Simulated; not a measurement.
## Monolayer T-CdCl2: surface electronic structure

How far below the vacuum do the levels of monolayer T-CdCl2 lie, and where along the normal do they sit? Spin–orbit coupling is left out of the bands unless a step names it.

Program: an electronic-structure code. Level of theory: DFT, PBEsol, plane-wave PAW, scalar-relativistic; PAW set soft_1. Results are calculated unless marked as measured.

## 1. Set-up

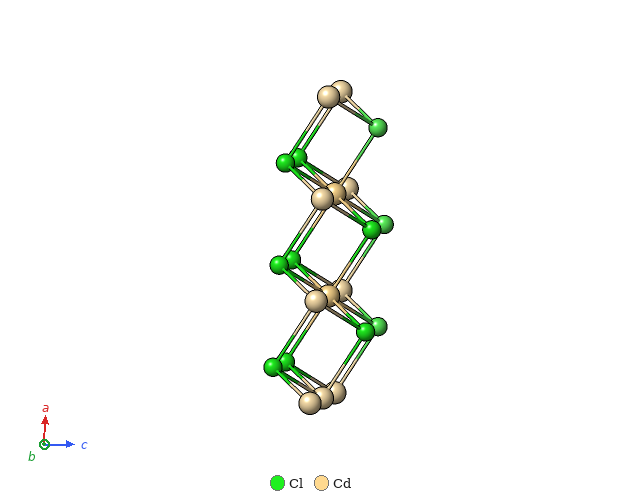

Start, viewed from the side, with the c axis across the page; chlorine green, cadmium orange. 2×1×1 cells are drawn. Some periodic images of atoms are drawn too.

The cell holds 3 atoms: 2 Cl and 1 Cd. Its edges and angles: a = 3.850 Å, b = 3.850 Å, c = 17.910 Å, α = 90.0°, β = 90.0°, γ = 120.0°. It derives from CdCl2. How the cell was made: sheets cut from a layered crystal; 1 sheet; biaxial strain (%): 0. Regions: L1, 1 atom (1 Cl); L2, 1 atom (1 Cd); L3, 1 atom (1 Cl). Vacuum lies along c.

## 2. Relaxation

The cut or typed positions aren't at rest, and spectra shift with geometry, so the relaxation comes first. A dispersion term is on.

The input, input.yaml:

```yaml
crystal:
  lattice:
    - [3.85, 0.0, 0.0]
    - [-1.925, 3.334197805, 0.0]
    - [0.0, 0.0, 17.91]
  atoms:
    - { symbol: Cl, position: [0.333333333, 0.666666667, 0.581239531] }
    - { symbol: Cd, position: [0.666666667, 0.333333333, 0.5] }
    - { symbol: Cl, position: [0.0, 0.0, 0.418760469] }
kpoints:
  mp_grid: { grid: [6, 6, 1] }
scf:
  occupations: { method: fermi_dirac, width: 0.02 }
  n_extra_bands: 8
hamiltonian:
  xc: pbesol
  pseudopotentials: { kind: paw, paw: { folder: soft_1 }, xc_functional: pbe }
  dispersion: d3bj
output:
  forces: true
  write_potential: true
  volumetric_format: []
relax:
  f_tol: 0.03
  max_steps: 45
```

Run with:

```bash
$ dft run input.yaml --threads 4 --pin off --max-ram 11264MiB --backend cpu --events-out ev --progress --plain --runs-dir out
```

Numbers of over 12 decimals in the logs are rounded to 6 here.

The program printed:

```text
scf.n_extra_bands = 8 over 17 filled bands (N_el = 34.0): the run solves 25 bands
Engine: dft, aarch64-unknown-linux-gnu
Pseudopotentials: kind: paw
Pseudopotential: Cl, paw, valence charge 7, recommended cutoff 420 eV (normal), soft_1/Cl.paw
Pseudopotential: Cd, paw, valence charge 20, recommended cutoff 420 eV (normal), soft_1/Cd.paw
Functional definition: PBEsol
  exchange = pbesol_x
  correlation = pbesol_c
Crystal: 3 atoms, lattice volume = 229.905 Å³
Basis set: ecut = 420 eV, 4511 PW (Γ), exchange–correlation on 54×54×240 points (8 copies of the dense FFT grid, shifted against one another)
Bands: 25, of which v1, the nominal top of the filled ones, is band 17 counted from 1 (16 counted from 0)
Symmetry: 12 space group operations
Space group: P-3m1 (ITA 164), of the structure as read, at distance tolerance 6.1e-5 Å
k-points: 7 of 36
Non-local potential: Cl, projectors of the file, l = 0: 2, l = 1: 2, l = 2: 1
Non-local potential: Cd, projectors of the file, l = 0: 3, l = 1: 2, l = 2: 2, l = 3: 1
PAW form: soft (Blöchl's): semilocal exchange-correlation on the pseudo side does not see the compensation charge
PAW frozen core: Cl, regenerated for the run's functional, and the local potential with it (the file was generated under x = pbe(κ = 0.804, μ = 0.219515), c = pbe(β = 0.066725))
PAW frozen core: Cd, regenerated for the run's functional, and the local potential with it (the file was generated under x = pbe(κ = 0.804, μ = 0.219515), c = pbe(β = 0.066725))
PAW one-centre angular grid: Cl, 110 points (default); XC on 64 Gauss nodes
PAW one-centre angular grid: Cd, 590 points (default); XC on 64 Gauss nodes
Initial density: superposition of atomic densities (neutral atoms: chi_scale 0, normalization atom)
Initial wavefunctions: pseudopotential atomic-orbital guess
Functional: x = pbesol(κ = 0.804, μ = 0.123457), c = pbesol(β = 0.046)
SCF iter   1: F=—  HF=-10309.955426 eV  |F-HF|=—  |Δ(HF+E_count)|=         —  Δρ=1.84e-2  dr2=1.82e0  ethr=3.10e-3  ⟨swp⟩=8.7  Hψ=1034  notcnv=0
preconditioner: auto → Resta (q_TF=auto, 1.984 Å⁻¹)  ε∞=1.9  [insulator: Δε(μ)=4.276 eV  Ē_g=13.242 eV  σ=0.020 eV  W_gap=1.00  n_scr=28 (ndim 8)  ℏωp=12.5 eV  f_vac=0.667  D(μ)=0.00/eV (n_scr^D=0)  ε∞_Penn≈1.9  vacuum switching on, ρ_ref=1.3e-2 e/Å³]
SCF iter   2: F=—  HF=-10309.402350 eV  |F-HF|=—  |Δ(HF+E_count)|=   5.53e-1  Δρ=8.74e-3  dr2=1.14e-1  ethr=3.10e-3  ⟨swp⟩=3.6  Hψ=391  notcnv=0  defer=16
SCF iter   3: F=—  HF=-10309.374725 eV  |F-HF|=—  |Δ(HF+E_count)|=   2.76e-2  Δρ=3.66e-3  dr2=2.40e-2  ethr=3.36e-4  ⟨swp⟩=3.0  Hψ=382  notcnv=0  defer=18
SCF iter   4: F=—  HF=-10309.371173 eV  |F-HF|=—  |Δ(HF+E_count)|=   3.55e-3  Δρ=8.59e-4  dr2=9.55e-4  ethr=7.05e-5  ⟨swp⟩=3.4  Hψ=304  notcnv=0  defer=18
SCF iter   5: F=—  HF=-10309.371191 eV  |F-HF|=—  |Δ(HF+E_count)|=   1.74e-5  Δρ=1.42e-4  dr2=2.33e-5  ethr=2.81e-6  ⟨swp⟩=2.0  Hψ=277  notcnv=0  defer=18
SCF iter   6: F=-10309.371208 eV  HF=-10309.371206 eV  |F-HF|=1.27e-6  |Δ(HF+E_count)|=   1.59e-5  Δρ=3.84e-5  dr2=2.16e-6  ethr=6.62e-8  ⟨swp⟩=12.0  Hψ=1452  notcnv=0
SCF 1 converged in 6 iterations: F = -10309.371208 eV  dr2 = 2.16e-6
  greatest PAW one-centre occupation: 1.000 electrons in one spin orbital (limit 2), on the Cd atom at site 1 (counted from 0), in its partial waves of l = 0
relax step   1: F+E_penalty+E_count = -10309.37120776 eV  Δ(F+E_penalty+E_count) = +0.000e0 eV  max|allowed force component| = 2.752e-1 eV/Å  Δτ_max = 0.0000 Å  (6 SCF iters, dr2 threshold 2.25e-5 eV, accepted)
Initial density: handed on by an earlier stage of this run
Initial wavefunctions: those handed on with the density
iter 1 solved again at ethr=2.94e-5 eV; its pass at ethr=3.10e-3 eV (dr2=1.00e-2 eV) is discarded
SCF iter   1: F=—  HF=-10309.378151 eV  |F-HF|=—  |Δ(HF+E_count)|=         —  Δρ=1.64e-3  dr2=1.12e-2  ethr=2.94e-5  ⟨swp⟩=2.7  Hψ=828  notcnv=0  defer=19
preconditioner: auto → Resta (q_TF=auto, 1.984 Å⁻¹)  ε∞=1.8  [insulator: Δε(μ)=4.051 eV  Ē_g=13.782 eV  σ=0.020 eV  W_gap=1.00  n_scr=28 (ndim 8)  ℏωp=12.5 eV  f_vac=0.680  D(μ)=0.00/eV (n_scr^D=0)  ε∞_Penn≈1.8  vacuum switching on, ρ_ref=1.4e-2 e/Å³]
SCF iter   2: F=—  HF=-10309.374971 eV  |F-HF|=—  |Δ(HF+E_count)|=   3.18e-3  Δρ=7.73e-4  dr2=1.02e-3  ethr=2.94e-5  ⟨swp⟩=2.9  Hψ=259  notcnv=0  defer=19
SCF iter   3: F=—  HF=-10309.374783 eV  |F-HF|=—  |Δ(HF+E_count)|=   1.88e-4  Δρ=2.48e-4  dr2=1.29e-4  ethr=2.99e-6  ⟨swp⟩=2.0  Hψ=253  notcnv=0  defer=19
SCF iter   4: F=—  HF=-10309.374770 eV  |F-HF|=—  |Δ(HF+E_count)|=   1.33e-5  Δρ=6.49e-5  dr2=7.72e-6  ethr=3.79e-7  ⟨swp⟩=2.3  Hψ=228  notcnv=0  defer=19
SCF iter   5: F=-10309.374771 eV  HF=-10309.374771 eV  |F-HF|=4.14e-7  |Δ(HF+E_count)|=   1.04e-6  Δρ=2.29e-5  dr2=7.42e-7  ethr=1.39e-8  ⟨swp⟩=12.0  Hψ=1254  notcnv=0
SCF 2 converged in 5 iterations: F = -10309.374771 eV  dr2 = 7.42e-7
relax step   2: F+E_penalty+E_count = -10309.37477113 eV  Δ(F+E_penalty+E_count) = -3.563e-3 eV  max|allowed force component| = 2.458e-1 eV/Å  Δτ_max = 0.0878 Å  (5 SCF iters, dr2 threshold 4.73e-6 eV, accepted)
SCF iter   1: F=—  HF=-10309.385137 eV  |F-HF|=—  |Δ(HF+E_count)|=         —  Δρ=7.10e-4  dr2=2.08e-3  ethr=6.29e-5  ⟨swp⟩=5.4  Hψ=535  notcnv=0  defer=19
preconditioner: auto → Resta (q_TF=auto, 1.984 Å⁻¹)  ε∞=1.8  [insulator: Δε(μ)=3.997 eV  Ē_g=13.670 eV  σ=0.020 eV  W_gap=1.00  n_scr=28 (ndim 8)  ℏωp=12.5 eV  f_vac=0.675  D(μ)=0.00/eV (n_scr^D=0)  ε∞_Penn≈1.8  vacuum switching on, ρ_ref=1.4e-2 e/Å³]
SCF iter   2: F=—  HF=-10309.384549 eV  |F-HF|=—  |Δ(HF+E_count)|=   5.88e-4  Δρ=3.52e-4  dr2=1.99e-4  ethr=6.12e-6  ⟨swp⟩=2.0  Hψ=290  notcnv=0  defer=19
SCF iter   3: F=—  HF=-10309.384493 eV  |F-HF|=—  |Δ(HF+E_count)|=   5.56e-5  Δρ=1.15e-4  dr2=2.73e-5  ethr=5.84e-7  ⟨swp⟩=2.0  Hψ=247  notcnv=0  defer=19
SCF iter   4: F=-10309.384489 eV  HF=-10309.384489 eV  |F-HF|=2.35e-7  |Δ(HF+E_count)|=   4.05e-6  Δρ=2.76e-5  dr2=1.28e-6  ethr=1.11e-8  ⟨swp⟩=12.0  Hψ=1263  notcnv=0
SCF 3 converged in 4 iterations: F = -10309.384489 eV  dr2 = 1.28e-6
relax step   3: F+E_penalty+E_count = -10309.38448902 eV  Δ(F+E_penalty+E_count) = -9.718e-3 eV  max|allowed force component| = 9.721e-3 eV/Å  Δτ_max = 0.0384 Å  (4 SCF iters, dr2 threshold 3.78e-6 eV, accepted)
iter 1 solved again at ethr=3.78e-9 eV; its pass at ethr=3.10e-3 eV (dr2=1.28e-6 eV) is discarded
SCF iter   1: F=—  HF=-10309.384490 eV  |F-HF|=—  |Δ(HF+E_count)|=         —  Δρ=2.76e-5  dr2=1.28e-6  ethr=3.78e-9  ⟨swp⟩=1.0  Hψ=518  notcnv=0  defer=19
preconditioner: auto → Resta (q_TF=auto, 1.984 Å⁻¹)  ε∞=1.8  [insulator: Δε(μ)=3.987 eV  Ē_g=13.690 eV  σ=0.020 eV  W_gap=1.00  n_scr=28 (ndim 8)  ℏωp=12.5 eV  f_vac=0.676  D(μ)=0.00/eV (n_scr^D=0)  ε∞_Penn≈1.8  vacuum switching on, ρ_ref=1.4e-2 e/Å³]
SCF iter   2: F=—  HF=-10309.384489 eV  |F-HF|=—  |Δ(HF+E_count)|=   1.10e-6  Δρ=1.22e-5  dr2=2.32e-7  ethr=3.77e-9  ⟨swp⟩=3.0  Hψ=305  notcnv=0  defer=19
SCF iter   3: F=-10309.384489 eV  HF=-10309.384489 eV  |F-HF|=1.65e-8  |Δ(HF+E_count)|=   1.09e-7  Δρ=4.99e-6  dr2=4.81e-8  ethr=2.94e-10  ⟨swp⟩=9.7  Hψ=1028  notcnv=0
SCF 4 converged in 3 iterations: F = -10309.384489 eV  dr2 = 4.81e-8
relax step   4: F+E_penalty+E_count = -10309.38448939 eV  Δ(F+E_penalty+E_count) = -3.667e-7 eV  max|allowed force component| = 9.750e-3 eV/Å  Δτ_max = 0.0000 Å  (3 SCF iters, accepted)
NSCF: frozen V_eff on 7 k-points
the band table was solved once a step of the walk had ended and its energy, with any forces and stress, was formed, with the checks that follow a solve (1339 applications of the Hamiltonian). They found nothing against the state; the energy, forces and stress were not computed again (output.eigenvalues in the input reference)
WARN: The input density's exchange-correlation potential varies sharply where the density is thin. Do not read a vacuum level from v_tot or v_xc, or from such a field of the output density. On a cell that repeats whose density bears no net charge and no dipole along the vacuum's axis use v_es (v_loc + v_h of the components); under efield.dipole_correction with no amplitude use v_es + v_field, which holds any external [...]
SCF converged after 3 iterations
Free energy (F): -10309.384489 eV
Harris-Foulkes:  -10309.384489 eV  (|F-HF|=1.65e-8)
Internal energy: -10309.384489 eV  (E = F + TS)
E sigma→0 (E₀):  -10309.384489 eV
Fermi energy:    -2.159898 eV
--- Per-component energies (eV) ---
  E_band       = -836.532040
  E_kinetic    = 744.503584
  E_local      = -19673.127214  (includes V_loc(G=0)·N_el)
  E_nonlocal   = 188.607119
  E_hartree    = 9447.498973
  E_xc         = -366.968905
  E_vxc        = -425.996624  (∫ρ·V_xc dr)
  E_paw        = -5314.547859  (= ΣΔE_a)
  E_vpaw       = -565.503292  (= ΣTr[D̂ρ^β])
  E_aug_tail   = 0.000525  (compensation charges beyond the density's cutoff)
  E_ewald      = 4664.537298
  E_disp       = -0.386836  (pairwise vdW)
  E_core_change = 0.498825  (= ΣΔE_core)
  E_smearing   = -0.000000  (= −TS)
  E_closure    = -0.000000  (closes the sum)
  Σ components = -10309.384489   (vs F -10309.384489, Δ=0.00e0)
--- Forces (eV/Å), atoms counted from 1 ---
  atom   1  Cl     0.00000000     0.00000000     0.00975040
  atom   2  Cd     0.00000000    -0.00000000     0.00000000
  atom   3  Cl     0.00000000    -0.00000000    -0.00975040
  max |Σ_I F_I| component: 9.25e-18 eV/Å
--- Band table (eV; the first three rows and the last of 7) ---
  k-point 0: bands = [... 13 lower, -4.7803, -4.7803, -4.1705, -4.1705, -0.1831, 1.9251, 3.5517, 3.6253, ... 4 higher]
  k-point 1: bands = [... 13 lower, -4.9995, -4.7268, -4.6285, -4.1921, 0.4564, 2.6959, 3.6463, 3.9454, ... 4 higher]
  k-point 2: bands = [... 13 lower, -5.4480, -5.2854, -4.4218, -4.2075, 0.8656, 2.8737, 4.6931, 4.7667, ... 4 higher]
  k-point 6: bands = [... 13 lower, -6.2552, -5.9066, -4.4214, -4.4214, 1.2938, 4.4847, 4.4847, 5.4580, ... 4 higher]
--- Relaxed structure (4 steps of the walk, 4 accepted, 0 SCFs on fresh bases) ---
  F+E_penalty+E_count = -10309.38448939 eV   max|allowed force component| = 9.750e-3 eV/Å
  atoms:
    - { symbol: Cl, position: [0.333333, 0.666667, 0.578482] }
    - { symbol: Cd, position: [0.666667, 0.333333, 0.5] }
    - { symbol: Cl, position: [4.747226627090984e-19, 0, 0.421518] }
```

Run time: 2.7 s. Hardware: 4 threads of Arm Neoverse V2, shared host; peak memory 0.44 GiB.

Step by step:

| step | energy less that of the first step (eV) | largest force component (eV/Å) |
| --- | --- | --- |
| 1 | 0.0000 | 0.2752 |
| 2 | -0.0036 | 0.2458 |
| 3 | -0.0133 | 0.0097 |
| 4 | -0.0133 | 0.0097 |

Forces are held to the 12 operations that the run works with; a distortion that breaks them can't arise in this run.

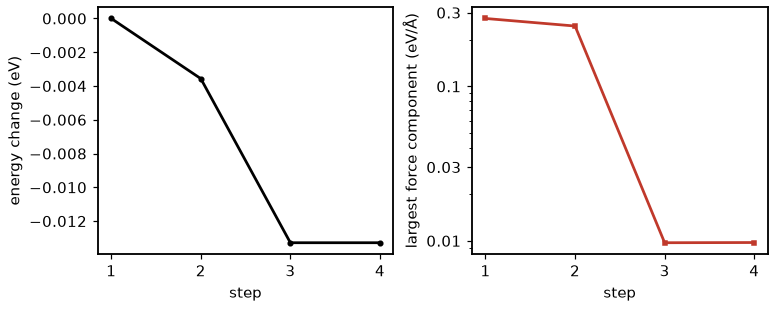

Energy and largest force along the relaxation.

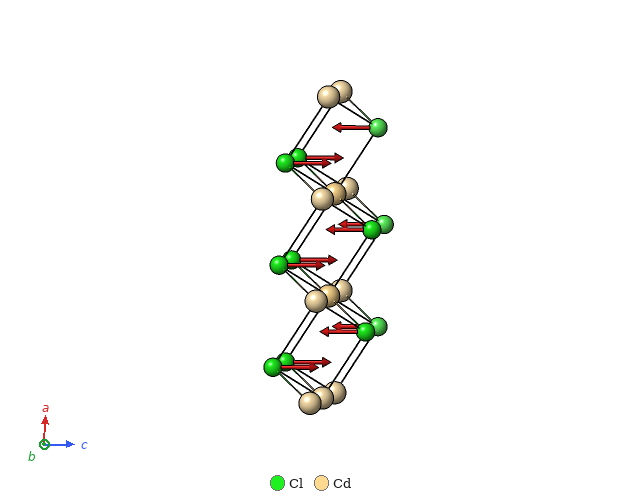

Displacements in the relaxation, exaggerated; the longest in the cell stands for 0.05 Å. 2×1×1 cells are drawn. Some periodic images of atoms are drawn too.

The atoms that moved most (Å):

| atom | dx | dy | dz | length |
| --- | --- | --- | --- | --- |
| Cl1 | 0.000 | 0.000 | -0.049 | 0.049 |
| Cl3 | 0.000 | 0.000 | 0.049 | 0.049 |

The relaxed structure:

```xyz
3
Lattice="3.8500 0.0000 0.0000 -1.9250 3.3342 0.0000 0.0000 0.0000 17.9100" Properties=species:S:1:pos:R:3
Cl    0.0000    2.2228   10.3606
Cd    1.9250    1.1114    8.9550
Cl    0.0000    0.0000    7.5494
```

Numbers from this step:

```
free energy                                                         : -10309.3845 eV
Fermi energy                                                        : -2.160 eV
symmetry operations                                                 : 12
gap on the k-mesh                                                   : 3.987 eV
ionisation potential, upper face                                    : 7.954 eV
upper vacuum level less the lowest empty level (Kohn–Sham affinity) : 3.967 eV
ionisation potential, lower face                                    : 7.954 eV
```

The relaxation ends 4.4 meV an atom lower, with a largest force component of 0.0097 eV/Å.

(Part 1 of 2 ends here.)

[Logs are printed without paths, hosts, clocks, repeated set-up lines and the standing remarks that a program may print on its own settings, such as how far it seeks lower states.]

[Hosts, paths, dates, database ids (printed as entryN), source tags and the programs' standing remarks are cut or masked in the printed files.]

[Maps of the electrostatic potential energy from the program leave out the sawtooth potential of an applied field or a dipole correction, so their vacuum need not be flat; work functions include it.]
